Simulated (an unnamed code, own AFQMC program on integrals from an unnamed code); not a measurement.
# ZrF (quartet): quantum Monte Carlo beside coupled cluster at distance Zr1–F2 = 1.889 Å, def2-SVP

Aim: compute ZrF (quartet) with auxiliary-field quantum Monte Carlo on the same integrals as coupled cluster, and set the energies side by side.

Method: def2-SVP, frozen cores; program: unnamed code, Gaussian basis, and an in-house AFQMC program on its integrals; all values are calculated.

The runs, in order: PBE (unrestricted); r2SCAN (unrestricted); PBE0 (unrestricted); B3LYP (unrestricted); wB97M-V (unrestricted); B2PLYP (unrestricted); CCSD(T) on UHF; CCSDT(Q) on UHF; Phaseless AFQMC, CISD trial on UHF; Phaseless AFQMC, single-determinant trial on UHF; Free-projection AFQMC, CISD trial on UHF.

**1. The system**

The geometry derives from a PBE0/def2-TZVP stationary point (not a proven minimum). One bond is set to the value named and the two fragments are kept rigid. No spin-orbit coupling is included. Elements past krypton take def2 core potentials.

2 atoms, charge 0, spin multiplicity 4.

Atoms are counted from 1 here; the program's logs count them from 0.

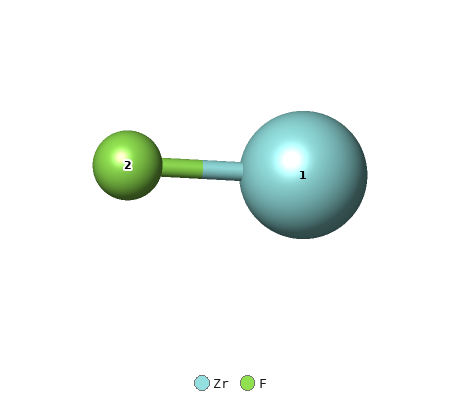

The geometry (zirconium light teal, fluorine green); atoms are numbered from 1 in the order of the file.

**2. PBE (unrestricted)**

in.yaml

```yaml
crystal:
  periodic: [false, false, false]
  atoms:
    - {symbol: Zr, position_ang: [0.000000, 0.000000, 0.000000]}
    - {symbol: F, position_ang: [0.000000, 0.000000, 1.888800]}
basis:
  gaussian: {orbitals: def2-SVP}
magnetization: {spin_polarized: true, initial_magnetization: 3}
hamiltonian: {xc: {name: PBE}}
output: {orbitals: {seedname: orbitals}}
```

Started as:

```console
$ dft run in.yaml --threads 1 --pin off --events-out ev --progress --plain --max-ram 1382MiB
```

Log:

```text
Functional definition: PBE
  name "PBE"
  cite "Perdew, Burke & Ernzerhof, Phys. Rev. Lett. 77, 3865 (1996) doi:10.1103/PhysRevLett.77.3865"
  parent pbe
  parameter kappa = 0.804
  parameter beta = 0.06672455060314922
  exchange = pbe_x(kappa = kappa, mu = beta*pi^2/3)
  correlation = pbe_c(beta = beta)
426 factors; their error is unknown
mean field evaluation 1: about -3989.1177 eV, gradient 2.4e1 eV
mean field evaluation 2: about -3970.1426 eV, gradient 8.1e1 eV
mean field evaluation 4: about -3991.3883 eV, gradient 4.3e0 eV
mean field evaluation 8: about -3991.4583 eV, gradient 1.1e-1 eV
mean field evaluation 16: about -3991.4586 eV, gradient 3.7e-1 eV
mean field evaluation 32: about -3991.4589 eV, gradient 4.1e-5 eV
mean field evaluation 64: about -3991.0229 eV, gradient 6.0e-2 eV
mean field evaluation 96: about -3991.0270 eV, gradient 2.7e-1 eV
mean field evaluation 128: about -3991.4713 eV, gradient 7.1e-2 eV
mean field evaluation 160: about -3991.3054 eV, gradient 1.6e0 eV
mean field evaluation 192: about -3991.4589 eV, gradient 1.9e-4 eV
mean field -3991.45894392 eV, -146.6834106811 hartree, gradient 2.5e-6 eV, S^2 3.753593; 17 other end points of the search recorded, 0 dependent functions left out
reference -3991.45898802 eV, -146.6834123017 hartree; 12, 9 occupied and 33, 36 virtual orbitals, 426 factors
Total energy: -3991.45898802 eV, -146.6834123017 hartree
```

It took 8 s on 1 thread of Intel Xeon 6975P-C (Granite Rapids), shared host.

From the report: ⟨S²⟩ of the determinant 3.754 (pure quartet: 3.75).

**3. r2SCAN (unrestricted)**

Edit in.yaml of step 2 so:

```diff
@@ -8,3 +8,2 @@
 magnetization: {spin_polarized: true, initial_magnetization: 3}
-hamiltonian: {xc: {name: PBE}}
-output: {orbitals: {seedname: orbitals}}
+hamiltonian: {xc: {name: r2SCAN}}
```

Same command.

Log:

```text
Functional definition: r2SCAN
  name "r2SCAN"
  cite "Furness, Kaplan, Ning, Perdew & Sun, J. Phys. Chem. Lett. 11, 8208 (2020) doi:10.1021/acs.jpclett.0c02405"
  cite "Furness, Kaplan, Ning, Perdew & Sun, J. Phys. Chem. Lett. 11, 9248 (2020) doi:10.1021/acs.jpclett.0c03077"
  parent r2scan
  parameter k0 = 0.174
  parameter k1 = 0.065
  parameter a1 = 4.9479
  exchange = r2scan_x(k0 = k0, k1 = k1, a1 = a1)
  correlation = r2scan_c
426 factors; their error is unknown
mean field evaluation 1: about -3991.0647 eV, gradient 2.3e1 eV
mean field evaluation 2: about -3978.7044 eV, gradient 6.6e1 eV
mean field evaluation 4: about -3993.1461 eV, gradient 2.7e0 eV
mean field evaluation 8: about -3993.1719 eV, gradient 9.3e-2 eV
mean field evaluation 16: about -3993.1981 eV, gradient 4.7e-1 eV
mean field evaluation 32: about -3991.0647 eV, gradient 2.3e1 eV
mean field evaluation 64: about -3992.0922 eV, gradient 3.6e-2 eV
mean field evaluation 96: about -3993.2255 eV, gradient 8.5e-2 eV
mean field evaluation 128: about -3992.8837 eV, gradient 1.5e0 eV
mean field -3993.21606204 eV, -146.7479835810 hartree, gradient 1.9e-5 eV, S^2 3.754970; 18 other end points of the search recorded, 0 dependent functions left out
reference -3993.21609917 eV, -146.7479849453 hartree; 12, 9 occupied and 33, 36 virtual orbitals, 426 factors
Total energy: -3993.21609917 eV, -146.7479849453 hartree
```

Wall time 14 s (1 thread of Intel Xeon 6975P-C (Granite Rapids), shared host).

From the report: ⟨S²⟩ of the determinant 3.755 (pure quartet: 3.75).

**4. PBE0 (unrestricted)**

Edit in.yaml of step 3 so:

```diff
@@ -8,2 +8,3 @@
 magnetization: {spin_polarized: true, initial_magnetization: 3}
-hamiltonian: {xc: {name: r2SCAN}}
+hamiltonian: {xc: {name: PBE0}}
+output: {orbitals: {seedname: orbitals}}
```

The command is unchanged.

Log:

```text
Functional definition: PBE0
  name "PBE0"
  cite "Adamo & Barone, J. Chem. Phys. 110, 6158 (1999) doi:10.1063/1.478522"
  cite "Perdew, Burke & Ernzerhof, Phys. Rev. Lett. 77, 3865 (1996) doi:10.1103/PhysRevLett.77.3865"
  parent pbe
  parameter a = 0.25
  parameter kappa = 0.804
  parameter beta = 0.06672455060314922
  exchange = (1 - a)*pbe_x(kappa = kappa, mu = beta*pi^2/3) + a*exact_x
  correlation = pbe_c(beta = beta)
456 factors; integrals over basis functions are off by at most 8.1e-4 eV
mean field evaluation 1: about -3988.7991 eV, gradient 2.2e1 eV
mean field evaluation 2: about -3983.0661 eV, gradient 4.9e1 eV
mean field evaluation 4: about -3990.7301 eV, gradient 1.4e0 eV
mean field evaluation 8: about -3990.7738 eV, gradient 2.4e-2 eV
mean field evaluation 16: about -3990.7738 eV, gradient 7.1e-5 eV
mean field evaluation 32: about -3988.7991 eV, gradient 2.2e1 eV
mean field -3990.78052153 eV, -146.6584791179 hartree, gradient 1.1e-5 eV, S^2 3.753294; 8 other end points of the search recorded, 0 dependent functions left out
reference -3990.78055590 eV, -146.6584803811 hartree; 12, 9 occupied and 33, 36 virtual orbitals, 456 factors
Total energy: -3990.78055590 eV, -146.6584803811 hartree
```

Wall time 3 s (1 thread of Intel Xeon 6975P-C (Granite Rapids), shared host).

From the report: ⟨S²⟩ of the determinant 3.753 (pure quartet: 3.75).

**5. B3LYP (unrestricted)**

Edit in.yaml of step 4 so:

```diff
@@ -8,3 +8,2 @@
 magnetization: {spin_polarized: true, initial_magnetization: 3}
-hamiltonian: {xc: {name: PBE0}}
-output: {orbitals: {seedname: orbitals}}
+hamiltonian: {xc: {name: B3LYP}}
```

Launched as before.

Log:

```text
Functional definition: B3LYP
  name "B3LYP"
  cite "Stephens, Devlin, Chabalowski & Frisch, J. Phys. Chem. 98, 11623 (1994) doi:10.1021/j100096a001"
  cite "Becke, Phys. Rev. A 38, 3098 (1988) doi:10.1103/PhysRevA.38.3098"
  cite "Lee, Yang & Parr, Phys. Rev. B 37, 785 (1988) doi:10.1103/PhysRevB.37.785"
  cite "Vosko, Wilk & Nusair, Can. J. Phys. 58, 1200 (1980) doi:10.1139/p80-159"
  parameter a0 = 0.2
  parameter ax = 0.72
  parameter ac = 0.81
  exchange = (1 - a0 - ax)*slater_x + ax*b88_x + a0*exact_x
  correlation = (1 - ac)*vwn_rpa_c + ac*lyp_c
456 factors; integrals over basis functions are off by at most 8.1e-4 eV
mean field evaluation 1: about -3991.8555 eV, gradient 2.4e1 eV
mean field evaluation 2: about -3982.6524 eV, gradient 5.9e1 eV
mean field evaluation 4: about -3993.9981 eV, gradient 1.8e0 eV
mean field evaluation 8: about -3994.0410 eV, gradient 1.9e-1 eV
mean field evaluation 16: about -3994.0412 eV, gradient 4.8e-5 eV
mean field evaluation 32: about -3994.0524 eV, gradient 3.1e-6 eV
mean field -3994.05237145 eV, -146.7787173847 hartree, gradient 3.2e-6 eV, S^2 3.751823; 7 other end points of the search recorded, 0 dependent functions left out
reference -3994.05256204 eV, -146.7787243891 hartree; 12, 9 occupied and 33, 36 virtual orbitals, 456 factors
Total energy: -3994.05256204 eV, -146.7787243891 hartree
```

It took 2.9 s on 1 thread of Intel Xeon 6975P-C (Granite Rapids), shared host.

From the report: ⟨S²⟩ of the determinant 3.752 (pure quartet: 3.75).

**6. wB97M-V (unrestricted)**

Edit in.yaml of step 5 so:

```diff
@@ -8,2 +8,3 @@
 magnetization: {spin_polarized: true, initial_magnetization: 3}
-hamiltonian: {xc: {name: B3LYP}}
+hamiltonian: {xc: {name: wB97M-V}}
+output: {orbitals: {seedname: orbitals}}
```

Launched as before.

Log:

```text
Functional definition: wB97M-V
  name "wB97M-V"
  cite "Mardirossian & Head-Gordon, J. Chem. Phys. 144, 214110 (2016) doi:10.1063/1.4952647"
  cite "Becke, J. Chem. Phys. 107, 8554 (1997) doi:10.1063/1.475007"
  cite "Vydrov & Van Voorhis, J. Chem. Phys. 133, 244103 (2010) doi:10.1063/1.3521275"
  # Of w^i u^j: cxij and so on, Table III.
  parameter omega = 0.3/bohr
  parameter cx = 0.15
  parameter cx01 = 1.007
  parameter cx10 = 0.259
  parameter css00 = 0.443
  parameter css04 = -1.437
  parameter css10 = -4.535
  parameter css20 = -3.390
  parameter css43 = 4.278
  parameter cos00 = 1.000
  parameter cos10 = 1.358
  parameter cos20 = 2.924
  parameter cos21 = -8.812
  parameter cos60 = -1.390
  parameter cos61 = 9.142
  parameter b = 6.0
  parameter c = 0.01
  gx(w, u) = 1 - cx + cx01*u + cx10*w
  gss(w, u) = css00 + css04*u^4 + css10*w + css20*w^2 + css43*w^4*u^3
  gos(w, u) = cos00 + cos10*w + (cos20 + cos21*u)*w^2 + (cos60 + cos61*u)*w^6
  exchange = spin_sum(e_x_unif_sr(omega)*gx(b97_w, b97_u_x)) + cx*exact_x_sr(omega) + exact_x_lr(omega)
  correlation = spin_sum(e_c_pw_mod_same_spin*gss(b97_w, b97_u_same))
      + integral(e_c_pw_mod_opposite_spin*gos(b97_w_opposite, b97_u_opposite)) + vv10(b, c)
456 factors; integrals over basis functions are off by at most 8.1e-4 eV
110 factors; integrals over basis functions are off by at most 7.2e-5 eV
mean field evaluation 1: about -3988.4286 eV, gradient 2.2e1 eV
mean field evaluation 2: about -3987.2715 eV, gradient 3.3e1 eV
mean field evaluation 4: about -3990.5123 eV, gradient 8.7e-1 eV
mean field evaluation 8: about -3990.5447 eV, gradient 3.1e-2 eV
mean field evaluation 16: about -3990.5448 eV, gradient 9.4e-4 eV
mean field evaluation 32: about -3990.5501 eV, gradient 4.4e-4 eV
mean field -3990.55008937 eV, -146.6500108922 hartree, gradient 7.4e-6 eV, S^2 3.752331; 6 other end points of the search recorded, 0 dependent functions left out
reference -3990.55013394 eV, -146.6500125301 hartree; 12, 9 occupied and 33, 36 virtual orbitals, 456 factors
Total energy: -3990.55013394 eV, -146.6500125301 hartree
```

It took 14 s on 1 thread of Intel Xeon 6975P-C (Granite Rapids), shared host; peak memory 0.27 GiB.

From the report: ⟨S²⟩ of the determinant 3.752 (pure quartet: 3.75).

**7. B2PLYP (unrestricted)**

Edit in.yaml of step 6 so:

```diff
@@ -8,3 +8,3 @@
 magnetization: {spin_polarized: true, initial_magnetization: 3}
-hamiltonian: {xc: {name: wB97M-V}}
-output: {orbitals: {seedname: orbitals}}
+hamiltonian: {xc: {name: B2PLYP}}
+correlation: {electrons: outside_noble_gas}
```

Launched as before.

Log:

```text
Functional definition: B2PLYP
  name "B2PLYP"
  cite "Grimme, J. Chem. Phys. 124, 034108 (2006) doi:10.1063/1.2148954"
  cite "Becke, Phys. Rev. A 38, 3098 (1988) doi:10.1103/PhysRevA.38.3098"
  cite "Lee, Yang & Parr, Phys. Rev. B 37, 785 (1988) doi:10.1103/PhysRevB.37.785"
  parameter a = 0.53
  parameter c = 0.27
  exchange = (1 - a)*b88_x + a*exact_x
  correlation = (1 - c)*lyp_c + c*(mp2_os + mp2_ss)
456 factors; integrals over basis functions are off by at most 8.1e-4 eV
mean field evaluation 1: about -3983.1623 eV, gradient 2.1e1 eV
mean field evaluation 2: about -3983.1914 eV, gradient 2.1e1 eV
mean field evaluation 4: about -3985.0180 eV, gradient 2.5e0 eV
mean field evaluation 8: about -3985.0948 eV, gradient 9.5e-2 eV
mean field evaluation 16: about -3985.0950 eV, gradient 3.0e-4 eV
mean field evaluation 32: about -3985.1318 eV, gradient 1.5e-1 eV
mean field evaluation 64: about -3985.1295 eV, gradient 5.5e-1 eV
mean field -3985.13295404 eV, -146.4509348407 hartree, gradient 6.8e-6 eV, S^2 3.752498; 8 other end points of the search recorded, 0 dependent functions left out
5 core orbitals not correlated: weight in the atoms' cores, before any rotation towards them, 0.761 or more for the frozen orbitals, at most 0.233 for the correlated occupied ones
reference -3985.13307330 eV, -146.4509392236 hartree; 7, 4 occupied and 33, 36 virtual orbitals, 456 factors
second order -7.76837839 eV of doubles, -0.00000000 eV of singles
Total energy: -3987.23053547 eV, -146.5280195364 hartree
```

It took 3.9 s on 1 thread of Intel Xeon 6975P-C (Granite Rapids), shared host.

From the report: ⟨S²⟩ of the determinant 3.752 (pure quartet: 3.75).

**8. CCSD(T) on UHF**

Edit in.yaml of step 7 so:

```diff
@@ -8,3 +8,2 @@
 magnetization: {spin_polarized: true, initial_magnetization: 3}
-hamiltonian: {xc: {name: B2PLYP}}
-correlation: {electrons: outside_noble_gas}
+correlation: {method: ccsd_t, electrons: outside_noble_gas, hamiltonian_folder: ham}
```

Same command.

Log:

```text
Functional definition: HF
  name "HF"
  cite "Fock, Z. Phys. 61, 126 (1930) doi:10.1007/BF01340294"
  parent pbe
  exchange = exact_x
  correlation = 0
456 factors; integrals over basis functions are off by at most 8.1e-4 eV
mean field evaluation 1: about -3967.5641 eV, gradient 1.9e1 eV
mean field evaluation 2: about -3967.6215 eV, gradient 1.9e1 eV
mean field evaluation 4: about -3969.5500 eV, gradient 3.0e0 eV
mean field evaluation 8: about -3969.7176 eV, gradient 1.6e-1 eV
mean field evaluation 16: about -3969.7183 eV, gradient 2.1e-6 eV
mean field evaluation 32: about -3969.8144 eV, gradient 2.5e-4 eV
mean field evaluation 64: about -3969.6372 eV, gradient 4.8e-2 eV
mean field evaluation 96: about -3968.5690 eV, gradient 1.5e-6 eV
mean field evaluation 128: about -3969.7183 eV, gradient 2.5e-6 eV
mean field evaluation 160: about -3968.7060 eV, gradient 9.6e-1 eV
mean field evaluation 192: about -3969.8080 eV, gradient 2.4e-1 eV
mean field evaluation 224: about -3969.5180 eV, gradient 1.1e0 eV
mean field evaluation 256: about -3969.5735 eV, gradient 3.1e-3 eV
mean field evaluation 288: about -3966.9599 eV, gradient 3.8e0 eV
mean field evaluation 320: about -3969.8139 eV, gradient 6.9e-2 eV
mean field evaluation 352: about -3968.2381 eV, gradient 1.9e0 eV
mean field evaluation 384: about -3969.5505 eV, gradient 4.6e-1 eV
mean field evaluation 416: about -3969.0910 eV, gradient 1.3e-1 eV
mean field evaluation 448: about -3966.5581 eV, gradient 8.2e0 eV
mean field evaluation 480: about -3967.6311 eV, gradient 4.7e-2 eV
mean field evaluation 512: about -3967.7725 eV, gradient 8.8e-1 eV
mean field evaluation 544: about -3967.5370 eV, gradient 1.3e-1 eV
mean field evaluation 576: about -3967.0522 eV, gradient 1.6e0 eV
mean field evaluation 608: about -3967.8522 eV, gradient 1.3e-1 eV
mean field evaluation 640: about -3967.6228 eV, gradient 1.4e0 eV
mean field evaluation 672: about -3967.5370 eV, gradient 2.4e-4 eV
mean field evaluation 704: about -3966.4601 eV, gradient 1.6e0 eV
mean field evaluation 736: about -3966.4641 eV, gradient 6.7e-1 eV
mean field evaluation 768: about -3966.3223 eV, gradient 2.6e-1 eV
mean field evaluation 800: about -3965.0456 eV, gradient 1.9e1 eV
mean field evaluation 832: about -3969.5735 eV, gradient 3.0e-2 eV
mean field evaluation 864: about -3969.5143 eV, gradient 7.3e-2 eV
mean field evaluation 896: about -3968.9174 eV, gradient 3.2e0 eV
mean field evaluation 928: about -3968.1578 eV, gradient 2.5e0 eV
mean field evaluation 960: about -3967.8543 eV, gradient 3.6e-1 eV
mean field evaluation 992: about -3967.8520 eV, gradient 7.4e-2 eV
mean field evaluation 1024: about -3967.6320 eV, gradient 4.3e-4 eV
mean field evaluation 1056: about -3967.4270 eV, gradient 1.3e0 eV
mean field evaluation 1088: about -3967.0992 eV, gradient 3.6e0 eV
mean field evaluation 1120: about -3964.9361 eV, gradient 1.0e1 eV
mean field evaluation 1152: about -3965.7059 eV, gradient 1.0e1 eV
mean field -3969.81440868 eV, -145.8879886820 hartree, gradient 6.7e-6 eV, S^2 3.755079; 28 other end points of the search recorded, 0 dependent functions left out
determinant -3969.81440868 eV, -145.8879886820 hartree, with singles and doubles -3976.14101795 eV, -146.1204872845 hartree
determinant -3969.71834030 eV, -145.8844582344 hartree, with singles and doubles -3976.16251555 eV, -146.1212773067 hartree
determinant -3969.57352122 eV, -145.8791362314 hartree, with singles and doubles -3975.84878909 eV, -146.1097480719 hartree
determinant -3969.51507718 eV, -145.8769884525 hartree, with singles and doubles -3975.83375894 eV, -146.1091957242 hartree
determinant -3969.09137586 eV, -145.8614177161 hartree, with singles and doubles -3975.31829413 eV, -146.0902527419 hartree
determinant -3968.56899384 eV, -145.8422205309 hartree, with singles and doubles -3974.93057350 eV, -146.0760042716 hartree
determinant -3967.85272568 eV, -145.8158981614 hartree, with singles and doubles -3974.28035987 eV, -146.0521093612 hartree
determinant -3967.63198621 eV, -145.8077861357 hartree, with singles and doubles -3974.01090608 eV, -146.0422071170 hartree
determinant -3967.53697502 eV, -145.8042945389 hartree, with singles and doubles -3973.91103358 eV, -146.0385368705 hartree
determinant -3966.82396255 eV, -145.7780918140 hartree, with singles and doubles -3973.25309528 eV, -146.0143580840 hartree
determinant -3966.32066051 eV, -145.7595958051 hartree, with singles and doubles -3972.57568662 eV, -145.9894637748 hartree
determinant -3969.81440868 eV, -145.8879886820 hartree, with singles and doubles -3976.16328116 eV, -146.1213054423 hartree
determinant -3969.71834030 eV, -145.8844582344 hartree, with singles and doubles -3976.18245898 eV, -146.1220102141 hartree
determinant -3969.57352122 eV, -145.8791362314 hartree, with singles and doubles -3975.86472020 eV, -146.1103335296 hartree
determinant -3969.51507718 eV, -145.8769884525 hartree, with singles and doubles -3975.85632877 eV, -146.1100251501 hartree
mean field evaluation 1184: about -3969.7183 eV, gradient 2.1e-6 eV
5 core orbitals not correlated: weight in the atoms' cores, before any rotation towards them, 0.563 or more for the frozen orbitals, at most 0.430 for the correlated occupied ones
reference -3969.71834030 eV, -145.8844582344 hartree; 7, 4 occupied and 33, 36 virtual orbitals, 456 factors
second order -6.29851653 eV of doubles, -0.00000000 eV of singles
cycle   1  -6.46411795 eV  change    7.2e-7 eV  update   1.4e-6
perturbative correction -0.15265345 eV, -0.0056099107 hartree
Total energy: -3976.33511171 eV, -146.1276200984 hartree
```

Run time: 16 s. Hardware: 1 thread of Intel Xeon 6975P-C (Granite Rapids), shared host.

From the report: ⟨S²⟩ of the determinant 3.755 (pure quartet: 3.75); correlation -6.6168 eV; T1 0.023; largest double amplitude 0.10.

This run also writes the integrals to the folder ham.

[end of part 1 of 2]
